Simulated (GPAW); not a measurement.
## SiC (F-43m): one start, several treatments of the self-energy

How much does the gap of SiC (F-43m) depend on the approximation to the self-energy?

Main program and level: GPAW 26.7.0; PBE and many-body steps on it, plane waves.

**What was measured.**

- Gap 2.4 eV: Tauc optical (indirect) gap of annealed polycrystalline 3C-SiC; UV-VIS spectroscopic ellipsometry, Tauc analysis; film (CVD ultrathin polycrystalline film, annealed, about 5 nm grains) (“On-Demand CMOS-Compatible Fabrication of Ultrathin Self-Aligned SiC Nanowire Arrays”, 2018, pmc:6267454).

- Gap 2.39 eV: band gap at cryogenic temperature; bulk crystal (literature value) (quoted in “Silicon carbide diodes for neutron detection”, 2020, arxiv:2009.14696).

## 1. Starting point

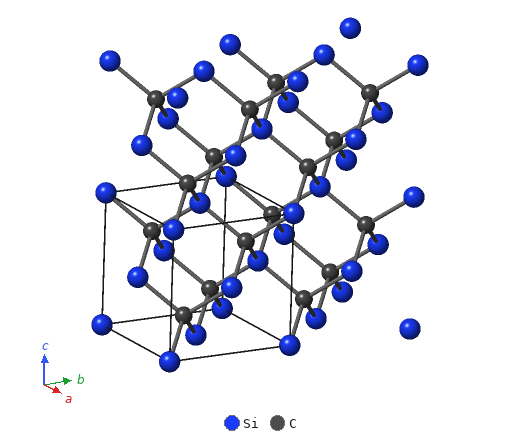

Start, viewed slightly off an axis; silicon blue, carbon dark grey. 1×2×2 cells are drawn. This picture shows the conventional cell, with its axes. Bonds to atoms that aren't drawn are left out. Some periodic images of atoms are drawn too.

Structure file:

```xyz
2
Lattice="0.0000 2.1790 2.1790 2.1790 0.0000 2.1790 2.1790 2.1790 0.0000" Properties=species:S:1:pos:R:3 pbc="T T T"
Si    0.0000    0.0000    0.0000
C     1.0895    1.0895    1.0895
```

The cell and positions come from the Crystallography Open Database and are kept as given unless a step says otherwise.

## 2. Empty states on the mesh, 6×6×6 mesh, 118 bands

This step: GPAW 26.7.0; DFT, PBE, plane waves, PAW.

The sums over transitions need many empty states on a uniform mesh; this step solves for them.

run.py reads:

```python
import json
import numpy as np
from gpaw.mpi import world
from gpaw import GPAW

calc = GPAW('gs.gpw').fixed_density(kpts={'size': (6, 6, 6), 'gamma': True},
    parallel={'domain': 1, 'band': 1},
    txt='nscf.txt')
calc.diagonalize_full_hamiltonian(nbands=118)
calc.write('full.gpw', mode='all')
res = {}
kpts = calc.get_ibz_k_points()
res['kpts'] = kpts
res['eigenvalues'] = [calc.get_eigenvalues(kpt=k) for k in range(len(kpts))]
res['n_electrons'] = calc.get_number_of_electrons()

if world.rank == 0:
    with open('result.json', 'w') as f:
        json.dump(res, f, default=lambda x: x.tolist())
```

Started as:

```
$ mpirun -n 8 gpaw python run.py
```

Numbers of over 12 decimals in the logs are rounded to 6 here.

The program printed:

```text
Diagonalizing LCAO Hamiltonian
Converting LCAO to pw mode
convergence criteria:
- Maximum integral of absolute [eigenst]ate change: 4e-08 eV^2 / valence electron
maximum number of iterations: 100

SCF iterations
|iter     |     time |      energy | eigst |  dens |
|iter:   1|  |             | +1.31 |       |
|iter:   2|  |             | +0.25 |       |
|iter:   3|  |             | -1.55 |       |
|iter:   4|  |             | -3.50 |       |
|iter:   5|  |             | -5.05 |       |
|iter:   6|  |             | -6.50 |       |
|iter:   7|  |             | -7.65c|       |
SCF steps: 7
  __  _  _
 | _ |_)|_||  |
 |__||  | ||/\| - 26.7.0

Input parameters:
  mode=PW(ecut=600.0),
  convergence={'density': 1e-06, 'bands': -3},
  gpts=array([18, 18, 18]),
  kpts=MonkhorstPack(size=(6, 6, 6), gamma=True),
  maxiter=100,
  nbands=11,
  occupations=Occupations(name='fermi-dirac', width=0.001, fixmagmom=False),
  parallel={'domain': 1, 'band': 1},
  xc=XC(name='PBE')
Matrix size: 701x701
# Writing to full.gpw (mode='all')
  [... matrices ...]

timing:  # [seconds]
  Total: 2.313  # ━━━━━━━━━━━━━━━━━━━━━━━━━━━━━━━━━━━━━━━━━━━━━━━━━━━━━━━━━━━
```

Elapsed: 10 s, on 8 MPI ranks of Intel Xeon at 2.50GHz (Skylake/Cascade Lake), shared host; peak memory 1.4 GiB.

Numbers from this step:

```yaml
gap: 1.350 eV
k_of_the_valence_top: 0, 0, 0
k_of_the_conduction_bottom: 0.5, 0.5, 0
least_direct_gap: 4.543 eV
k_points_computed: 16
lowest_point_of_the_top_converged_band_above_the_valence_top: 162.5065 eV
```

On this mesh the gap is 1.350 eV.

## 3. G0W0, Godby-Needs plasmon pole

Now the one-shot GW correction: screening in the RPA, then the self-energy of the levels asked for.

This step: G0W0 with a vertex from the rALDA kernel on PBE, plane waves, PAW.

run.py reads:

```python
import json
import numpy as np
from gpaw.mpi import world
from gpaw.response.g0w0 import G0W0

gw = G0W0('full.gpw',
    filename='gw',
    kpts=[0, 12],
    bands=(2, 6),
    ecut=175,
    nbands=108,
    integrate_gamma='WS',
    ppa=True,
    xc='rALDA',
    fxc_mode=None,
    fxc_modes=['GWP', 'GWS', 'GWG'],
    do_GW_too=True)
gw.calculate()
res = {mode: {k: v for k, v in r.items() if k != 'sigma_eskwn'}
       for mode, r in gw.all_results.items()}

if world.rank == 0:
    with open('result.json', 'w') as f:
        json.dump(res, f, default=lambda x: x.tolist())
```

Started as:

```
$ mpirun -n 8 gpaw python run.py
```

The program printed:

```text
Using integrator: PointIntegrator
FrequencyGridDescriptor(from 0.000+0.000j to 0.000+27.211j eV, 2 points)
Nonperiodic BCs:  [False False False]
Using integrator: PointIntegrator
FrequencyGridDescriptor(from 0.000+0.000j to 0.000+27.211j eV, 2 points)
Nonperiodic BCs:  [False False False]
  ___  _ _ _
 |   || | | |
 | | || | | |
 |__ ||_____|
 |___|

BZ k-points: Symmetries present (total): 24

  [... matrices ...]
216 k-points: 6 x 6 x 6 Monkhorst-Pack grid + [1/12,1/12,1/12]
16 k-points in the irreducible part of the Brillouin zone
       k-points in crystal coordinates                weights
   0:     0.00000000    0.00000000    0.00000000          1/216
   1:     0.16666667    0.16666667    0.00000000          6/216
   2:     0.16666667    0.16666667    0.16666667          8/216
   3:     0.33333333    0.16666667    0.16666667         12/216
   4:     0.33333333    0.33333333   -0.33333333         12/216
   5:     0.33333333    0.33333333    0.00000000          6/216
   6:     0.33333333    0.33333333    0.16666667         24/216
   7:     0.33333333    0.33333333    0.33333333          8/216
   8:     0.50000000    0.33333333   -0.33333333         24/216
   9:     0.50000000    0.33333333   -0.16666667         12/216
          ...
  15:     0.50000000    0.50000000    0.50000000          4/216

Distributing spins, k-points and bands (1 x 2 x 4) over 8 processes
Number of blocks: 1

Quasi particle states:
k-points (IBZ indices): [0, 12]
Band range: (2, 6)
  [... matrices ...]
Computational parameters:
Plane wave cut-off: 175 eV
Number of bands: 108
Coulomb cutoff: None
Broadening: 0.1 eV

fxc modes: GW, GWG, GWP, GWS
Kernel: rALDA
Using Godby-Needs plasmon-pole approximation:
  Fitting energy: i*E0, E0 = 1.000 Hartree
Summing all q:

Calculating screened Coulomb potential
No Coulomb truncation
FrequencyGridDescriptor(from 0.000+0.000j to 0.000+27.211j eV, 2 points)
Removing empty qpoint cache files...

Calculating chi0 body with:
    Ground state adapter containing:
    Number of spins: 1
    Number of kpoints: 216
    Number of irreducible kpoints: 16
    Number of completely occupied states: 4
    Number of partially occupied states: 4
    Occupied states memory: 0.35595703125 M / cpu

    Linear response parametrization:
    q_c: [1.3877787807814457e-17, 1.3877787807814457e-17, 1.3877787807814457e-17]
    Number of frequency points: 2
    Planewave cutoff: 175.0
    Number of bands: 108
    Number of planewaves: 113
    Broadening (eta): 1e-06
    comm.size: 8
    kncomm.size: 8
    blockcomm.size: 1

    Memory estimate of potentially large arrays:
        chi0_wGG: 0.389679 M / cpu
Integrating chi0 body.

Symmetries of q_c:
    Direct symmetries (Uq -> q): 24
    Indirect symmetries (TUq -> q): 24
In total 48 allowed symmetries.

  [... matrices ...]
16 groups of equivalent kpoints. 92.592593% reduction.

Integral kind: response function
Integrating chi0 head and wings.

Symmetries of q_c:
    Direct symmetries (Uq -> q): 24
    Indirect symmetries (TUq -> q): 24
In total 48 allowed symmetries.

  [... matrices ...]
16 groups of equivalent kpoints. 92.592593% reduction.

Integral kind: response function wings
Calculating rALDA kernel at 175.0 eV cutoff
q point 0 complete
q point 1 complete
q point 2 complete
q point 3 complete
q point 4 complete
q point 5 complete
q point 6 complete
q point 7 complete
q point 8 complete
q point 9 complete
q point 10 complete
[... the further q-points ...]

Results:
f:      Occupation numbers
eps:     KS-eigenvalues [eV]
vxc:     KS vxc [eV]
exx:     Exact exchange [eV]
sigma:   Self-energies [eV]
dsigma:  Self-energy derivatives
Z:       Renormalization factors
qp:      QP-energies [eV]

k-point 0 (0): (0.000, 0.000, 0.000)                GWP
band       f     eps     vxc     exx   sigma  dsigma       Z      qp
                                                                  GWP
   2   1.000   8.249 -15.737 -18.301   1.787  -0.271   0.786   7.638
   3   1.000   8.249 -15.736 -18.301   1.787  -0.271   0.786   7.638
   4   0.000  14.510 -15.446  -9.671  -5.366  -0.274   0.785  14.831
   5   0.000  15.550 -13.909  -8.136  -5.238  -0.247   0.802  15.979
                                                                  GWS
   2   1.000   8.249 -15.737 -18.301   2.224  -0.233   0.811   7.973
   3   1.000   8.249 -15.736 -18.301   2.224  -0.233   0.811   7.973
[...]
GWG
[...]
GW
[...]
k-point 1 (12): (0.500, 0.500, 0.000)                GWP
band       f     eps     vxc     exx   sigma  dsigma       Z      qp
                                                                  GWP
[...]
GWS
[...]
GWG
[...]
GW
[...]
3   1.000   5.057 -14.795 -18.539   2.651  -0.270   0.787   4.197
   4   0.000   9.599 -11.372  -7.198  -3.911  -0.214   0.824   9.817
   5   0.000  12.563 -12.323  -7.464  -4.374  -0.211   0.826  12.964
```

Wall time 3.7 min (8 MPI ranks); peak memory 3.2 GiB.

This step gave:

* gap with the vertex in the polarisability: 2.052 eV
* gap with the vertex in the self-energy: 2.371 eV
* gap with the vertex in both: 2.270 eV
* G0W0 gap on the points computed: 2.166 eV
* least direct G0W0 gap on the computed points: 5.620 eV
* Z at the valence top: 0.7966
* Z at the conduction bottom: 0.8240
* starting gap on the mesh: 1.350 eV
* k of the valence top: 0, 0, 0
* k of the conduction bottom: 0.5, 0.5, 0

The gap on the mesh goes from 1.35 eV to 2.17 eV, a correction of +0.82 eV.

## 4. G0W0 with rALDA vertex

Edit run.py of step 3 so:

```diff
@@ -9,4 +9,4 @@
     bands=(2, 6),
-    ecut=175,
-    nbands=108,
+    ecut=105,
+    nbands=50,
     integrate_gamma='WS',
@@ -14,5 +14,3 @@
     xc='rALDA',
-    fxc_mode=None,
-    fxc_modes=['GWP', 'GWS', 'GWG'],
-    do_GW_too=True)
+    fxc_mode='GWG')
 gw.calculate()
```

Started as:

```
$ mpirun -n 8 gpaw python run.py
```

The program printed:

```text
Using integrator: PointIntegrator
FrequencyGridDescriptor(from 0.000+0.000j to 0.000+27.211j eV, 2 points)
Nonperiodic BCs:  [False False False]
Using integrator: PointIntegrator
FrequencyGridDescriptor(from 0.000+0.000j to 0.000+27.211j eV, 2 points)
Nonperiodic BCs:  [False False False]
  ___  _ _ _
 |   || | | |
 | | || | | |
 |__ ||_____|
 |___|

BZ k-points: Symmetries present (total): 24

  [... matrices ...]
216 k-points: 6 x 6 x 6 Monkhorst-Pack grid + [1/12,1/12,1/12]
16 k-points in the irreducible part of the Brillouin zone
       k-points in crystal coordinates                weights
   0:     0.00000000    0.00000000    0.00000000          1/216
   1:     0.16666667    0.16666667    0.00000000          6/216
   2:     0.16666667    0.16666667    0.16666667          8/216
[...]
9:     0.50000000    0.33333333   -0.16666667         12/216
          ...
  15:     0.50000000    0.50000000    0.50000000          4/216

Distributing spins, k-points and bands (1 x 2 x 4) over 8 processes
Number of blocks: 1

Quasi particle states:
k-points (IBZ indices): [0, 12]
Band range: (2, 6)
  [... matrices ...]
Computational parameters:
Plane wave cut-off: 105 eV
Number of bands: 50
Coulomb cutoff: None
Broadening: 0.1 eV

fxc modes: GWG
Kernel: rALDA
Using Godby-Needs plasmon-pole approximation:
  Fitting energy: i*E0, E0 = 1.000 Hartree
Summing all q:

Calculating screened Coulomb potential
No Coulomb truncation
FrequencyGridDescriptor(from 0.000+0.000j to 0.000+27.211j eV, 2 points)
Removing empty qpoint cache files...

Calculating chi0 body with:
    Ground state adapter containing:
    Number of spins: 1
    Number of kpoints: 216
    Number of irreducible kpoints: 16
    Number of completely occupied states: 4
[...]
Linear response parametrization:
    q_c: [1.3877787807814457e-17, 1.3877787807814457e-17, 1.3877787807814457e-17]
    Number of frequency points: 2
    Planewave cutoff: 105.0
    Number of bands: 50
    Number of planewaves: 59
    Broadening (eta): 1e-06
    comm.size: 8
    kncomm.size: 8
    blockcomm.size: 1

    Memory estimate of potentially large arrays:
        chi0_wGG: 0.106232 M / cpu
Integrating chi0 body.

Symmetries of q_c:
    Direct symmetries (Uq -> q): 24
    Indirect symmetries (TUq -> q): 24
In total 48 allowed symmetries.

  [... matrices ...]
16 groups of equivalent kpoints. 92.592593% reduction.

Integral kind: response function
Integrating chi0 head and wings.

Symmetries of q_c:
    Direct symmetries (Uq -> q): 24
    Indirect symmetries (TUq -> q): 24
In total 48 allowed symmetries.

  [... matrices ...]
16 groups of equivalent kpoints. 92.592593% reduction.

Integral kind: response function wings
Calculating rALDA kernel at 105.0 eV cutoff
q point 0 complete
q point 1 complete
q point 2 complete
[...]
q point 9 complete
q point 10 complete
[... the further q-points ...]

Results:
f:      Occupation numbers
eps:     KS-eigenvalues [eV]
vxc:     KS vxc [eV]
exx:     Exact exchange [eV]
sigma:   Self-energies [eV]
dsigma:  Self-energy derivatives
Z:       Renormalization factors
qp:      QP-energies [eV]

k-point 0 (0): (0.000, 0.000, 0.000)                GWG
band       f     eps     vxc     exx   sigma  dsigma       Z      qp
                                                                  GWG
   2   1.000   8.249 -15.737 -18.301   2.386  -0.244   0.804   8.106
   3   1.000   8.249 -15.736 -18.301   2.386  -0.244   0.804   8.106
   4   0.000  14.510 -15.446  -9.671  -4.545  -0.241   0.806  15.502
[...]
k-point 1 (12): (0.500, 0.500, 0.000)                GWG
band       f     eps     vxc     exx   sigma  dsigma       Z      qp
                                                                  GWG
[...]
4   0.000   9.599 -11.372  -7.198  -3.355  -0.199   0.834  10.283
   5   0.000  12.563 -12.323  -7.464  -3.827  -0.198   0.835  13.425
```

Wall time 59 s (8 MPI ranks); peak memory 2.5 GiB.

Numbers from this step:

```yaml
quasiparticle_gap_on_the_points_computed: 2.177 eV
least_direct_quasiparticle_gap_on_the_computed_points: 5.650 eV
z_at_the_valence_top: 0.8040
z_at_the_conduction_bottom: 0.8342
starting_gap_on_the_mesh: 1.350 eV
k_of_the_valence_top: 0, 0, 0
k_of_the_conduction_bottom: 0.5, 0.5, 0
```

Against G0W0 in GPAW (6×6×6 mesh, 108 bands, screening to 175 eV, Godby-Needs plasmon pole), the gap moves by +0.012 eV.

## 5. The runs together

Times are wall times on 8 MPI ranks of Intel Xeon at 2.50GHz (Skylake/Cascade Lake), shared host, good to a factor of about two.

| run | mesh | bands | screening cutoff (eV) | DFT gap (eV) | gap on the mesh (eV) | direct (eV) | time |
| --- | --- | --- | --- | --- | --- | --- | --- |
| G0W0, Godby-Needs plasmon pole | 6×6×6 | 108 | 175 | 1.350 | 2.166 | 5.620 | 3.7 min |
| G0W0 with rALDA vertex | 6×6×6 | 50 | 105 | 1.350 | 2.177 | 5.650 | 59 s |

## 6. What came out

| Property | Result |
| --- | --- |
| G0W0, Godby-Needs plasmon pole | 2.166 eV |
| G0W0 with rALDA vertex | 2.177 eV |
| known limits | not at the basis limit |

**Reading.** G0W0 with rALDA vertex: +0.012 eV against G0W0, Godby-Needs plasmon pole, at other bands or cutoff, so not like for like. With the rALDA kernel as a vertex the gap is 2.05 eV (in the polarisability), 2.37 eV (in the self-energy) and 2.27 eV (in both), against 2.17 eV without. Against experiment, by G0W0, Godby-Needs plasmon pole: the gap of 2.17 eV lies −0.23 eV from the measured 2.4 eV (indirect, 2018); the gap of 2.17 eV lies −0.22 eV from the measured 2.39 eV (kind not stated, quoted 2020). These are gaps on the mesh, at modest bands and cutoff. The calculation has static nuclei and no excitons; a measured gap holds zero-point and thermal motion, which mostly lowers it. Bands and cutoff are finite, so the gap is not at the basis limit. The miss can reach some tenths of an eV and take either sign; the mesh is an error of its own. These stock PAW sets were not made for GW. In the G0W0 runs levels were corrected at 2 k points alone, so a gap called «on the mesh» is the least over those, and an edge elsewhere would be missed.

[Paths, hosts, dates, memory and timing lines, banners, echoed tables and standing remarks are left out of the program output.]

[Logs are printed without paths, hosts, clocks, repeated set-up lines and the standing remarks that a program may print on its own settings, such as how far it seeks lower states.]

[Runs of the session that timed out or met a known fault of the program may be left out.]

[Hosts, paths, dates, database ids (printed as entryN), source tags and the programs' standing remarks are cut or masked in the printed files.]
